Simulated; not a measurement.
# Bands by layer and vacuum level of the (001) face of hcp Tl (6-atom slab)

Aim: the bands that angle-resolved photoemission would see on the (001) face of hcp Tl (6-atom slab), and the vacuum level.

Method: DFT, PBEsol, plane-wave PAW, default files, scalar-relativistic, in the first sound run; inputs show where later runs differ.

**1. Set-up**

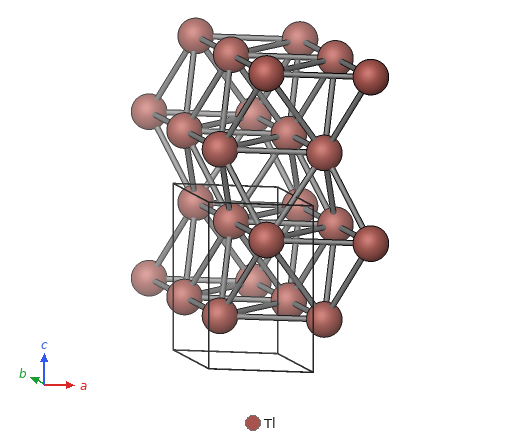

The starting structure, seen slightly off an axis (thallium brown). 2×3×2 cells are drawn.

Structure file:

```cif
data_structure
_symmetry_space_group_name_H-M 'P 1'
_symmetry_Int_Tables_number 1
_cell_length_a 3.4560
_cell_length_b 3.4560
_cell_length_c 5.5250
_cell_angle_alpha 90.000
_cell_angle_beta 90.000
_cell_angle_gamma 120.000
_cell_volume 57.15
loop_
_atom_site_label
_atom_site_type_symbol
_atom_site_fract_x
_atom_site_fract_y
_atom_site_fract_z
_atom_site_occupancy
Tl1 Tl 0.66667 0.33333 0.75000 1
Tl2 Tl 0.33333 0.66667 0.25000 1
```

**2. The crystal that the slab is cut from**

The crystal itself, as given and without relaxation, is the reference for what the surface changes.

File input.yaml:

```yaml
crystal:
  lattice:
    - [3.456, 0.0, 0.0]
    - [-1.728, 2.9929837955, 0.0]
    - [0.0, 0.0, 5.525]
  atoms:
    - { symbol: Tl, position: [0.6666666667, 0.3333333333, 0.75] }
    - { symbol: Tl, position: [0.3333333333, 0.6666666667, 0.25] }
kpoints:
  mp_grid: { grid: [12, 12, 8] }
scf:
  occupations: { method: fermi_dirac, width: 0.05 }
  n_extra_bands: 12
hamiltonian:
  xc: pbesol
  pseudopotentials: { kind: paw }
output:
  forces: true
  stress: true
  efg: { contact_densities: true }
  dos:
    projected: true
    de: 0.05
    e_range: [-30, 12]
    nscf_kmesh: { grid: [18, 18, 10] }
```

Started as:

```
dft run input.yaml --threads 2 --pin off --max-ram 6144MiB --backend cpu --events-out ev --progress --plain --runs-dir out
```

Numbers of over 12 decimals in the logs are rounded to 6 here.

The program printed:

```text
scf.n_extra_bands = 12 over 13 filled bands (N_el = 26.0): the run solves 25 bands
Tl: output.efg is read without spin–orbit coupling, which moves field gradients at and beside such atoms by some per cent and up to a factor of two; PAW files take it under magnetization.noncollinear and magnetization.spin_orbit
Engine: dft, aarch64-unknown-linux-gnu
Pseudopotentials: kind: paw
Pseudopotential: Tl, paw, valence charge 13, recommended cutoff 420 eV (normal), Tl.paw
Functional definition: PBEsol
  exchange = pbesol_x
  correlation = pbesol_c
Crystal: 2 atoms, lattice volume = 57.149 Å³
Basis set: ecut = 420 eV, 1105 PW (Γ), exchange–correlation on 48×48×80 points (8 copies of the dense FFT grid, shifted against one another)
Bands: 25, of which v1, the nominal top of the filled ones, is band 13 counted from 1 (12 counted from 0)
Symmetry: 24 space group operations
Space group: P63/mmc (ITA 194), of the structure as read, at distance tolerance 3.9e-5 Å
k-points: 95 of 1152
Non-local potential: Tl, projectors of the file, l = 0: 2, l = 1: 2, l = 2: 2, l = 3: 1
PAW form: soft (Blöchl's): semilocal exchange-correlation on the pseudo side does not see the compensation charge
PAW frozen core: Tl, regenerated for the run's functional, and the local potential with it (the file was generated under x = pbe(κ = 0.804, μ = 0.219515), c = pbe(β = 0.066725))
PAW one-centre angular grid: Tl, 590 points (default); XC on 64 Gauss nodes
Initial density: superposition of atomic densities (neutral atoms: chi_scale 0, normalization atom), corrected by the library's trained network
Initial wavefunctions: pseudopotential atomic-orbital guess
Functional: x = pbesol(κ = 0.804, μ = 0.123457), c = pbesol(β = 0.046)
SCF iter   1: F=—  HF=-22591.355720 eV  |F-HF|=—  |Δ(HF+E_count)|=         —  Δρ=2.50e-3  dr2=4.07e-3  ethr=1.77e-3  ⟨swp⟩=5.9  Hψ=11874  notcnv=0  defer=116
preconditioner: auto → Kerker (q_TF=auto, 2.393 Å⁻¹)  [metal: Δε(μ)=0.043 eV  Ē_g=19.462 eV  σ=0.050 eV  W_gap=0.21  n_scr=22 (ndim 8)  ℏωp=25.0 eV  f_vac=0.000  D(μ)=0.86/eV (n_scr^D=2)]
SCF iter   2: F=—  HF=-22591.352609 eV  |F-HF|=—  |Δ(HF+E_count)|=   3.11e-3  Δρ=1.13e-3  dr2=1.02e-3  ethr=1.57e-5  ⟨swp⟩=2.9  Hψ=4541  notcnv=0  defer=310
SCF iter   3: F=—  HF=-22591.352227 eV  |F-HF|=—  |Δ(HF+E_count)|=   3.82e-4  Δρ=2.76e-4  dr2=4.46e-5  ethr=3.93e-6  ⟨swp⟩=2.1  Hψ=2944  notcnv=0  defer=310
SCF iter   4: F=—  HF=-22591.352225 eV  |F-HF|=—  |Δ(HF+E_count)|=   2.34e-6  Δρ=7.41e-5  dr2=4.15e-6  ethr=1.71e-7  ⟨swp⟩=2.0  Hψ=3076  notcnv=0  defer=310
SCF iter   5: F=—  HF=-22591.352224 eV  |F-HF|=—  |Δ(HF+E_count)|=   6.96e-7  Δρ=1.78e-5  dr2=1.89e-7  ethr=1.60e-8  ⟨swp⟩=2.0  Hψ=2981  notcnv=0  defer=310
SCF iter   6: F=-22591.352224 eV  HF=-22591.352224 eV  |F-HF|=2.83e-9  |Δ(HF+E_count)|=   1.14e-8  Δρ=6.60e-6  dr2=1.75e-8  ethr=3.85e-10  ⟨swp⟩=9.2  Hψ=10504  notcnv=0
SCF 1 converged in 6 iterations: F = -22591.352224 eV  dr2 = 1.75e-8
  greatest PAW one-centre occupation: 0.962 electrons in one spin orbital (limit 2), on the Tl atom at site 1 (counted from 0), in its partial waves of l = 2
NSCF: frozen V_eff on 222 k-points
SCF converged after 6 iterations
Free energy (F): -22591.352224 eV
Harris-Foulkes:  -22591.352224 eV  (|F-HF|=2.83e-9)
Internal energy: -22591.345296 eV  (E = F + TS)
E sigma→0 (E₀):  -22591.348760 eV
Entropy (-TS):   -0.006928 eV (-3.464 meV/atom)
Fermi energy:    10.254880 eV
--- Per-component energies (eV) ---
  E_band       = 12.620686
  E_kinetic    = 667.231465
  E_local      = -1749.898521  (includes V_loc(G=0)·N_el)
  E_nonlocal   = 638.268769
  E_hartree    = 644.382864
  E_xc         = -457.827890
  E_vxc        = -284.753089  (∫ρ·V_xc dr)
  E_paw        = -20034.768416  (= ΣΔE_a)
  E_vpaw       = -546.990617  (= ΣTr[D̂ρ^β])
  E_aug_tail   = 0.000068  (compensation charges beyond the density's cutoff)
  E_ewald      = -2298.810164
  E_core_change = 0.076530  (= ΣΔE_core)
  E_smearing   = -0.006928  (= −TS)
  E_closure    = 0.000000  (closes the sum)
  Σ components = -22591.352224   (vs F -22591.352224, Δ=0.00e0)
--- Forces (eV/Å), atoms counted from 1 ---
  atom   1  Tl     0.00000000    -0.00000000     0.00000000
  atom   2  Tl     0.00000000     0.00000000     0.00000000
  max |Σ_I F_I| component: 4.63e-18 eV/Å
--- Stress (GPa, compression-positive) ---
        0.097160       0.000000       0.000000
        0.000000       0.097160       0.000000
        0.000000       0.000000      -0.197045
  P = ⅓ Tr σ = -0.0009 GPa (-0.009 kbar)
--- PAW observables at the nuclei: V_zz in 10²¹ V/m², potentials from the cell's mean, atoms counted from 1 ---
  atom   1  Tl V_zz =    -1.393791   η = 0.0000   by run symmetry: allowed
            electrostatic potential = -17135.665513 V   contact ρ = 15264584.348276 e/Å³
  atom   2  Tl V_zz =    -1.393791   η = 0.0000   by run symmetry: allowed
            electrostatic potential = -17135.665513 V   contact ρ = 15264584.348276 e/Å³
--- Band table (eV; the first three rows and the last of 95) ---
  k-point 0: bands = [... 9 lower, -0.8101, 0.1686, 5.1284, 7.3607, 18.2058, 18.2058, 20.2877, 20.2877, ... 8 higher]
  k-point 1: bands = [... 9 lower, -0.8157, 0.2542, 4.4684, 8.1906, 18.2746, 18.2746, 19.9856, 20.2058, ... 8 higher]
  k-point 2: bands = [... 9 lower, -0.8344, 0.5174, 3.4100, 9.7577, 17.8933, 18.4758, 18.4758, 19.9666, ... 8 higher]
  k-point 94: bands = [... 9 lower, -0.7991, 6.1609, 6.1609, 9.2995, 9.2995, 10.4185, 10.4185, 17.8814, ... 8 higher]
```

Wall time 8.9 s (2 threads of Arm Neoverse V1, shared host); peak memory 0.49 GiB.

The column dr2 measures how far the density is from self-consistency, as an energy; F and HF (Harris–Foulkes) agree once it is small.

This step gave:

```
free energy                                    : -22591.3522 eV
energy at zero smearing                        : -22591.3488 eV
smearing term TS                               : 0.006928 eV
Fermi energy                                   : 10.25 eV
symmetry operations                            : 24
pressure                                       : -9.09e-4 GPa
zero of energy                                 : Fermi level
share of occupied states in no projected shell : 0.0015 of the occupied states in the window
DOS at the Fermi level                         : 0.7528 states/eV/cell
```

The DOS has structure finer than the step of the table below, so its rows give means over 2.5 eV, whole bins alone (the curve runs from -13.4 to 11.9 eV). Peaks (eV: height): total -11.57: 28.7, -11.07: 30.1; Tl 5d -11.57: 28.3, -11.07: 30.0; Tl 6p -0.97: 1.22, 1.62: 1.02, 4.42: 1.12, 6.72: 1.18; Tl 6s -11.68: 0.203, -4.17: 1.38, -0.88: 0.229.

Table of DOS by E, zero at the Fermi level; means over each step; values in states/eV/cell:

```csv
E (eV),total,Tl 5d,Tl 6p,Tl 6s
-10.0,3.01,2.87,0.0558,0.0803
-7.5,0.511,0.0166,0.220,0.273
-5.0,0.952,0.0257,0.210,0.714
-2.5,0.261,0.00295,0.217,0.0388
0.0,1.02,0.0134,0.797,0.193
2.5,1.04,0.0108,0.849,0.146
5.0,1.27,0.00760,1.07,0.0783
7.5,1.20,0.00265,0.872,0.0293
10.0,1.43,5.9e-4,0.278,0.00717
```

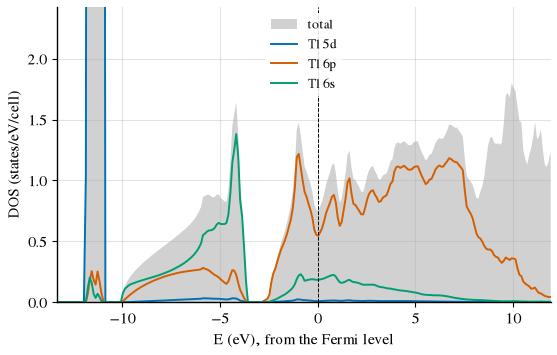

DOS, plotted against E. The peaks of deep states run off the scale.

The spectra weight each projected shell by its atomic cross section (Dirac–Hartree–Slater) and angular factor, for unpolarised light with the analyser at 45° from the beam. Broadening, on top of any smearing of the DOS itself: a Gaussian of 0.3 eV and a Lorentzian of 0.05 eV plus 0.05 times the binding energy (full widths), Fermi edge at 20 K. Curves are cut 10 eV under the photon energy, above any shell that the free atom's threshold puts out of reach, or at the lower edge of the window: 10.2 eV at 21.2 eV, 13.4 eV at 100 eV, 13.4 eV at 1486.7 eV and 13.4 eV at 8047.8 eV. Dipole terms alone, which is rough above 3 keV; no background, satellites or final-state effects.

Share of each shell in the spectrum's area (%), by photon energy:

```csv
shell,21.2 eV,100 eV,1486.7 eV,8047.8 eV
Tl 6s,30.1,0.7,1.8,5.1
Tl 6p,69.9,0.6,0.8,2.0
Tl 5d,0.0,98.7,97.4,92.9
```

At the Fermi level the DOS is 0.75 states/eV a cell, and on the broadened curves Tl 6p holds 73 % of the total there.

**3. Relaxing the atoms**

System of this step: Tl. The cell holds 6 atoms: 6 Tl. Cell: a = 3.456 Å, b = 3.456 Å, c = 29.812 Å, α = 90.0°, β = 90.0°, γ = 120.0°. It derives from Tl. How the cell was made: stoichiometric; both faces alike. Regions: L1, 1 atom (1 Tl); L2, 1 atom (1 Tl); L3, 1 atom (1 Tl); rest, 3 atoms (3 Tl). Vacuum lies along c.

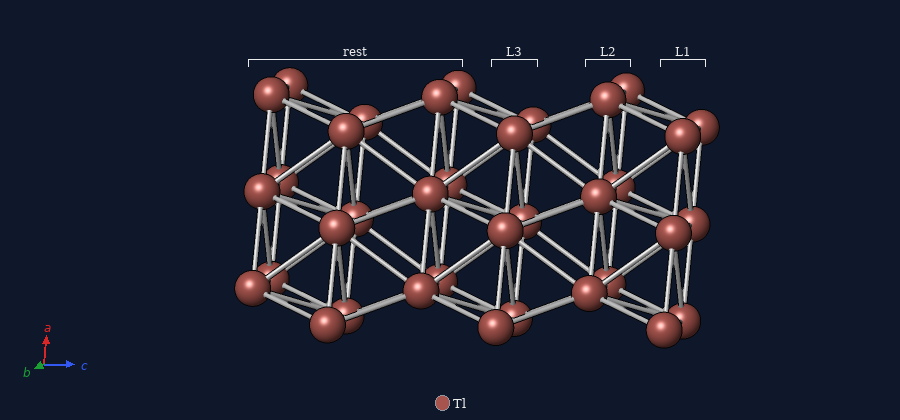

The cell of this step (thallium brown). 3×2×1 cells are drawn.

The cut or typed positions aren't at rest, and spectra shift with geometry, so the relaxation comes first. 2 atoms are held to stand for the bulk.

File input.yaml:

```yaml
crystal:
  lattice:
    - [3.456, 0.0, 0.0]
    - [-1.728, 2.9929837955, 0.0]
    - [0.0, 0.0, 29.8125]
  atoms:
    - { symbol: Tl, position: [0.333333333, 0.666666667, 0.731656184] }
    - { symbol: Tl, position: [0.666666667, 0.333333333, 0.638993711] }
    - { symbol: Tl, position: [0.333333333, 0.666666667, 0.546331237] }
    - { symbol: Tl, position: [0.666666667, 0.333333333, 0.453668763] }
    - { symbol: Tl, position: [0.333333333, 0.666666667, 0.361006289] }
    - { symbol: Tl, position: [0.666666667, 0.333333333, 0.268343816] }
kpoints:
  mp_grid: { grid: [12, 12, 1] }
scf:
  occupations: { method: fermi_dirac, width: 0.05 }
  n_extra_bands: 8
hamiltonian:
  xc: pbesol
  pseudopotentials: { kind: paw }
output:
  forces: true
  write_potential: true
  volumetric_format: []
relax:
  f_tol: 0.03
  max_steps: 45
  constraints: [{ sites: [2, 3] }]
```

The program printed:

```text
[...]
Crystal: 6 atoms, lattice volume = 308.373 Å³
Basis set: ecut = 420 eV, 5961 PW (Γ), exchange–correlation on 48×48×400 points (8 copies of the dense FFT grid, shifted against one another)
Bands: 47, of which v1, the nominal top of the filled ones, is band 39 counted from 1 (38 counted from 0)
Symmetry: 12 space group operations
[...]
k-points: 19 of 144
[...]
SCF iter   1: F=—  HF=-67773.591690 eV  |F-HF|=—  |Δ(HF+E_count)|=         —  Δρ=2.05e-3  dr2=2.55e-2  ethr=1.77e-3  ⟨swp⟩=7.0  Hψ=3734  notcnv=0  defer=5
[...]
SCF iter   6: F=-67773.583487 eV  HF=-67773.583487 eV  |F-HF|=4.71e-8  |Δ(HF+E_count)|=   8.24e-7  Δρ=4.78e-6  dr2=1.04e-7  ethr=6.67e-9  ⟨swp⟩=8.5  Hψ=7789  notcnv=0
SCF 1 converged in 6 iterations: F = -67773.583487 eV  dr2 = 1.04e-7
[...]
relax step   1: F+E_penalty+E_count = -67773.58348738 eV  Δ(F+E_penalty+E_count) = +0.000e0 eV  max|allowed force component| = 6.240e-2 eV/Å  Δτ_max = 0.0000 Å  (6 SCF iters, dr2 threshold 2.25e-5 eV, accepted)
[...]
iter 1 solved again at ethr=6.41e-6 eV; its pass at ethr=3.10e-3 eV (dr2=5.00e-3 eV) is discarded
[...]
SCF iter   6: F=-67773.586283 eV  HF=-67773.586283 eV  |F-HF|=1.55e-8  |Δ(HF+E_count)|=   1.31e-7  Δρ=1.92e-6  dr2=1.58e-8  ethr=1.28e-10  ⟨swp⟩=7.6  Hψ=7096  notcnv=0
SCF 2 converged in 6 iterations: F = -67773.586283 eV  dr2 = 1.58e-8
relax step   2: F+E_penalty+E_count = -67773.58628280 eV  Δ(F+E_penalty+E_count) = -2.795e-3 eV  max|allowed force component| = 5.146e-3 eV/Å  Δτ_max = 0.0401 Å  (6 SCF iters, accepted)
NSCF: frozen V_eff on 19 k-points
the band table was solved once a step of the walk had ended and its energy, with any forces and stress, was formed, with the checks that follow a solve (4406 applications of the Hamiltonian). They found nothing against the state; the energy, forces and stress were not computed again (output.eigenvalues in the input reference)
WARN: The output density's exchange-correlation potential varies sharply where the density is thin. Do not read a vacuum level from v_tot or v_xc, or from such a field of the output density. On a cell that repeats whose density bears no net charge and no dipole along the vacuum's axis use v_es (v_loc + v_h of the components); under efield.dipole_correction with no amplitude use v_es + v_field, which holds any externa [...]
SCF converged after 6 iterations
Free energy (F): -67773.586283 eV
[...]
Internal energy: -67773.561668 eV  (E = F + TS)
E sigma→0 (E₀):  -67773.573975 eV
Entropy (-TS):   -0.024615 eV (-4.102 meV/atom)
Fermi energy:    4.065189 eV
[...]
--- Forces (eV/Å), atoms counted from 1 ---
  atom   1  Tl    -0.00000000    -0.00000000    -0.00514635
  atom   2  Tl     0.00000000    -0.00000000    -0.00319516
  atom   3  Tl    -0.00000000     0.00000000     0.00453303
  atom   4  Tl     0.00000000    -0.00000000    -0.00453303
  atom   5  Tl     0.00000000     0.00000000     0.00319516
  atom   6  Tl     0.00000000     0.00000000     0.00514635
  max |Σ_I F_I| component: 1.73e-18 eV/Å
--- Band table (eV; the first three rows and the last of 19) ---
  k-point 0: bands = [... 35 lower, -1.6012, 1.6903, 3.1183, 4.9559, 6.6867, 7.4862, 8.2607, 8.5229, ... 4 higher]
  k-point 1: bands = [... 35 lower, -1.5034, 1.8513, 3.2498, 5.0623, 6.7820, 7.5978, 8.3624, 8.6245, ... 4 higher]
  k-point 2: bands = [... 35 lower, -1.2083, 2.3191, 3.6277, 5.3447, 7.0025, 7.9013, 8.2548, 8.5667, ... 4 higher]
  k-point 18: bands = [... 35 lower, -0.0446, 2.8327, 3.2403, 3.3866, 3.3866, 3.9145, 4.1881, 4.1881, ... 4 higher]
--- Relaxed structure (2 steps of the walk, 2 accepted, 0 SCFs on fresh bases) ---
  F+E_penalty+E_count = -67773.58628280 eV   max|allowed force component| = 5.146e-3 eV/Å
  atoms:
    - { symbol: Tl, position: [0.333333, 0.666667, 0.730416] }
    - { symbol: Tl, position: [0.666667, 0.333333, 0.637650] }
    - { symbol: Tl, position: [0.333333, 0.666667, 0.546331237] }
    - { symbol: Tl, position: [0.666667, 0.333333, 0.453668763] }
    - { symbol: Tl, position: [0.333333, 0.666667, 0.362350] }
    - { symbol: Tl, position: [0.666667, 0.333333, 0.269584] }
```

The job ended after 14 s (2 threads; peak memory 0.67 GiB).

Relaxation path:

```csv
step,energy less that of the first step (eV),largest force component (eV/Å)
1,0.0000,0.0624
2,-0.0028,0.0051
```

Forces are held to the 12 operations that the run works with; a distortion that breaks them can't arise in this run.

The atoms that moved most (Å):

```csv
atom,dx,dy,dz,length
Tl2,0.000,0.000,-0.040,0.040
Tl5,0.000,0.000,0.040,0.040
Tl6,0.000,0.000,0.037,0.037
Tl1,0.000,0.000,-0.037,0.037
```

The relaxed structure:

```cif
data_structure
_symmetry_space_group_name_H-M 'P 1'
_symmetry_Int_Tables_number 1
_cell_length_a 3.4560
_cell_length_b 3.4560
_cell_length_c 29.8125
_cell_angle_alpha 90.000
_cell_angle_beta 90.000
_cell_angle_gamma 120.000
_cell_volume 308.37
loop_
_atom_site_label
_atom_site_type_symbol
_atom_site_fract_x
_atom_site_fract_y
_atom_site_fract_z
_atom_site_occupancy
Tl1 Tl 0.33333 0.66667 0.73042 1
Tl2 Tl 0.66667 0.33333 0.63765 1
Tl3 Tl 0.33333 0.66667 0.54633 1
Tl4 Tl 0.66667 0.33333 0.45367 1
Tl5 Tl 0.33333 0.66667 0.36235 1
Tl6 Tl 0.66667 0.33333 0.26958 1
```

Numbers from this step:

```
free energy               : -67773.5863 eV
energy at zero smearing   : -67773.5740 eV
smearing term TS          : 0.02461 eV
Fermi energy              : 4.065 eV
symmetry operations       : 12
work function, upper face : 3.739 eV
work function, lower face : 3.739 eV
```

The relaxation ends 0.5 meV an atom lower, with a largest force component of 0.0051 eV/Å on the free atoms.

(Part 1 of 4 ends here.)

[Logs are printed without paths, hosts, clocks, repeated set-up lines and the standing remarks that a program may print on its own settings, such as how far it seeks lower states.]

[Hosts, paths, dates, database ids (printed as entryN), source tags and the programs' standing remarks are cut or masked in the printed files.]

[Maps of the electrostatic potential energy from the program leave out the sawtooth potential of an applied field or a dipole correction, so their vacuum need not be flat; work functions include it.]
